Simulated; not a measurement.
# Cr2CdS4: which magnetic order is lowest, part 2 of 2

Aim: find out whether Cr2CdS4 carries moments, and which collinear order costs least.

Plane-wave spin-polarised DFT; first run at PBE with U = 3.5 eV on Cr d; each input names its own settings.

So far, largest site moment (μB): step 2 (order 1, typed as ferro ++++) 2.94; step 3 (start 2: antiferro ++−−) 2.87.

## (4) Start 3: ferri +++−

Level of this step: PBE with U = 3.5 eV on Cr d; plane-wave spin-polarised DFT, collinear, default PAW files, self-consistent single point.

A self-consistent run from these starting moments shows which magnetic state they lead to.

To compare like with like, the orbital state of the lowest run so far is carried over.

File input.yaml:

```yaml
crystal:
  lattice:
    - [0.0, 5.1087, 5.1087]
    - [5.1087, 0.0, 5.1087]
    - [5.1087, 5.1087, 0.0]
  atoms:
    - { symbol: Cr, position: [0.625, 0.625, 0.625], spin: 3.0 }
    - { symbol: Cr, position: [0.125, 0.625, 0.625], spin: 3.0 }
    - { symbol: Cr, position: [0.625, 0.625, 0.125], spin: 3.0 }
    - { symbol: Cr, position: [0.625, 0.125, 0.625], spin: -3.0 }
    - { symbol: Cd, position: [0.0, 0.0, 0.0] }
    - { symbol: Cd, position: [0.25, 0.25, 0.25] }
    - { symbol: S, position: [0.3893, 0.3893, 0.3893] }
    - { symbol: S, position: [0.4179, 0.8607, 0.8607] }
    - { symbol: S, position: [0.3893, 0.3893, 0.8321] }
    - { symbol: S, position: [0.8607, 0.4179, 0.8607] }
    - { symbol: S, position: [0.8321, 0.3893, 0.3893] }
    - { symbol: S, position: [0.8607, 0.8607, 0.8607] }
    - { symbol: S, position: [0.3893, 0.8321, 0.3893] }
    - { symbol: S, position: [0.8607, 0.8607, 0.4179] }
magnetization:
  spin_polarized: true
kpoints:
  mp_grid: { grid: [6, 6, 6] }
hamiltonian:
  xc: pbe
  hubbard:
    occupation_matrices:
      a0_more:
        matrix:
          - [0.5145, 0.0008, 0.0008, 0.0, 0.0016]
          - [0.0008, 0.9864, -0.0013, 0.0014, 0.0013]
          - [0.0008, -0.0013, 0.9864, -0.0014, 0.0013]
          - [0.0, 0.0014, -0.0014, 0.5145, 0.0]
          - [0.0016, 0.0013, 0.0013, 0.0, 0.9864]
      a0_less:
        matrix:
          - [0.2554, -0.0029, -0.0029, 0.0, -0.0057]
          - [-0.0029, 0.054, 0.0011, -0.0049, -0.0011]
          - [-0.0029, 0.0011, 0.054, 0.0049, -0.0011]
          - [0.0, -0.0049, 0.0049, 0.2554, 0.0]
          - [-0.0057, -0.0011, -0.0011, 0.0, 0.054]
      a1_more:
        matrix:
          - [0.5145, -0.0008, 0.0008, 0.0, -0.0016]
          - [-0.0008, 0.9864, 0.0013, -0.0014, 0.0013]
          - [0.0008, 0.0013, 0.9864, -0.0014, -0.0013]
          - [0.0, -0.0014, -0.0014, 0.5145, 0.0]
          - [-0.0016, 0.0013, -0.0013, 0.0, 0.9864]
      a1_less:
        matrix:
          - [0.2554, 0.0029, -0.0029, 0.0, 0.0057]
          - [0.0029, 0.054, -0.0011, 0.0049, -0.0011]
          - [-0.0029, -0.0011, 0.054, 0.0049, 0.0011]
          - [0.0, 0.0049, 0.0049, 0.2554, 0.0]
          - [0.0057, -0.0011, 0.0011, 0.0, 0.054]
      a2_more:
        matrix:
          - [0.5145, -0.0008, -0.0008, 0.0, 0.0016]
          - [-0.0008, 0.9864, -0.0013, -0.0014, -0.0013]
          - [-0.0008, -0.0013, 0.9864, 0.0014, -0.0013]
          - [0.0, -0.0014, 0.0014, 0.5145, 0.0]
          - [0.0016, -0.0013, -0.0013, 0.0, 0.9864]
      a2_less:
        matrix:
          - [0.2554, 0.0029, 0.0029, 0.0, -0.0057]
          - [0.0029, 0.054, 0.0011, 0.0049, 0.0011]
          - [0.0029, 0.0011, 0.054, -0.0049, 0.0011]
          - [0.0, 0.0049, -0.0049, 0.2554, 0.0]
          - [-0.0057, 0.0011, 0.0011, 0.0, 0.054]
      a3_more:
        matrix:
          - [0.5145, 0.0008, -0.0008, 0.0, -0.0016]
          - [0.0008, 0.9864, 0.0013, 0.0014, -0.0013]
          - [-0.0008, 0.0013, 0.9864, 0.0014, 0.0013]
          - [0.0, 0.0014, 0.0014, 0.5145, 0.0]
          - [-0.0016, -0.0013, 0.0013, 0.0, 0.9864]
      a3_less:
        matrix:
          - [0.2554, -0.0029, 0.0029, 0.0, 0.0057]
          - [-0.0029, 0.054, -0.0011, -0.0049, 0.0011]
          - [0.0029, -0.0011, 0.054, -0.0049, -0.0011]
          - [0.0, -0.0049, -0.0049, 0.2554, 0.0]
          - [0.0057, 0.0011, -0.0011, 0.0, 0.054]
    sites:
      - { site: 0, l: d, u_eff: 3.5, starting_ns: [{ spin: up, occupation_matrix: a0_more }, { spin: down, occupation_matrix: a0_less }] }
      - { site: 1, l: d, u_eff: 3.5, starting_ns: [{ spin: up, occupation_matrix: a1_more }, { spin: down, occupation_matrix: a1_less }] }
      - { site: 2, l: d, u_eff: 3.5, starting_ns: [{ spin: up, occupation_matrix: a2_more }, { spin: down, occupation_matrix: a2_less }] }
      - { site: 3, l: d, u_eff: 3.5, starting_ns: [{ spin: up, occupation_matrix: a3_less }, { spin: down, occupation_matrix: a3_more }] }
scf:
  occupations: { method: fermi_dirac, width: 0.1 }
  lower_state_search: "off"
checkpoint:
  write: ground.run
  compress: false
  write_wavefunctions: false
  write_every: 100000
```

The run is started by

```
dft run input.yaml --threads 8 --pin off --max-ram 15360MiB --backend cpu --events-out ev --progress --plain --runs-dir out
```

Numbers of over 12 decimals in the logs are rounded to 6 here.

Output:

```text
[...]
Crystal: 14 atoms, lattice volume = 266.662 Å³
Basis set: ecut = 420 eV, 5161 PW (Γ)
Bands: 94, of which v1, the nominal top of the filled ones, is band 72 counted from 1 (71 counted from 0)
Symmetry: 4 space group operations
k-points: 68 of 216
[...]
Starting moments: Σ|m| = 12 μB on 4 of 14 sites
[...]
Free energy (F): -37238.145107 eV
[...]
Internal energy: -37238.143934 eV  (E = F + TS)
E sigma→0 (E₀):  -37238.144520 eV
Entropy (-TS):   -0.001173 eV (-0.084 meV/atom)
Fermi energy:    9.092907 eV
[...]
--- Specified on-site occupations, and those of the state reported ---
  electrons in the specified blocks: 18.6440 specified, 18.6286 found
[...]
Occupation matrices written to <dir>
[key lines of the parts left out:]
SCF converged after 15 iterations
Magnetization: 6.0000 μB (75.0000 up, 69.0000 down)
```

Run time: 43 s. Hardware: 8 threads of Arm Neoverse V2, shared host; peak memory 3.5 GiB; 5.5 min of CPU time.

Site moment by atom:

```tsv
atom	site moment (μB)
Cr1	2.91
Cr2	2.91
Cr3	2.91
Cr4	-2.84
Cd5	0.00
Cd6	0.00
S7	-0.05
S8	-0.05
S9	-0.05
S10	-0.14
S11	-0.05
S12	-0.05
S13	-0.14
S14	-0.05
```

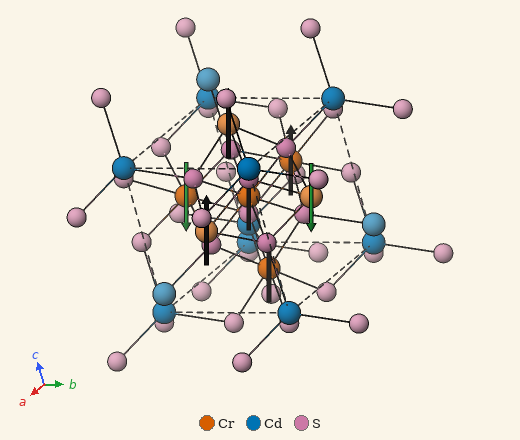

Site moment as arrows, the longest 2.91 μB. Up and down stand for the sign. Arrows give size and sign along the axis of quantisation, drawn up and down the page. The two directions have two colours. Some periodic images of atoms are drawn too.

The run ends ferrimagnetic, with moments up to 2.91 μB, 12.6 meV an atom above the first run in free energy.

## (5) Energies of the orders

Lowest of the starts tried; no proof of the ground state. Ranking, by row:

```tsv
typed order	final state	order kept	energy over the lowest (meV an atom)	energy (meV a magnetic atom)	largest moment (μB)	net moment (μB a cell)	atoms
ferro ++++	ferromagnetic	yes	0	0	2.942	12	14
ferri +++-	ferrimagnetic	yes	12.58	44.03	2.909	6	14
antiferro ++--	antiferromagnetic	yes	16.75	58.63	2.874	0	14
```

## (6) Do the couplings give these energies?

Couplings from a run on the lowest state (constrained moments), the nearest shells, then any above a tenth of the largest J:

```tsv
pair	distance (Å)	mean J (meV)	range within the shell (meV)
Cr–Cr	3.61	7.60	0
Cr–Cr	6.26	0.00858	0
Cr–Cr	7.22	-0.432	0.18
Cr–Cr	8.08	0.0642	0
Cr–Cr	9.56	0.00139	0
Cr–Cr	10.22	0.00416	0
```

With E = −Σ J e·e over ordered pairs, summed pair by pair out to 10.84 Å, the orders cost (meV a magnetic atom):

```tsv
typed order	self-consistent	from the couplings
ferro ++++	0.0	0.0
ferri +++-	44.0	46.5
antiferro ++--	58.6	62.0
```

## (7) What came out

```yaml
lowest_state_found: ferromagnetic (typed ferro ++++)
largest_site_moment_in_that_state: 2.94 μB
net_moment_a_cell_in_that_state: 12 μB
next_state: ferrimagnetic, 44.0 meV a magnetic atom higher
```

**Reading.** Of the runs that finished, the ferromagnetic state from the start «ferro ++++» lies lowest, with moments up to 2.94 μB, 44 meV a magnetic atom below the next, a ferrimagnetic state. The moments on Cr change by no more than 4 % between the orders, so they keep their size. The couplings rank the orders as the self-consistent runs do; the largest miss is 3.34 meV, on an order at 58.6 meV.

What this leaves open: Only 3 distinct collinear end states were compared; further patterns, canted and longer-period orders are not in the ranking. The cell is a database entry; whether it is the phase that this substance takes at low temperature was not checked, so the results belong to this structure alone.

[Logs and program files are shortened in this print: banners, set-up blocks, solver, clock and traceback lines can be left out without a mark of their own.]

[Logs are printed without paths, hosts, clocks, repeated set-up lines and the standing remarks that a program may print on its own settings, such as how far it seeks lower states.]

[Hosts, paths, dates, database ids (printed as entryN), source tags and the programs' standing remarks are cut or masked in the printed files.]

[Where a cell is said to come from a database of computed structures, the database is the Materials Project.]
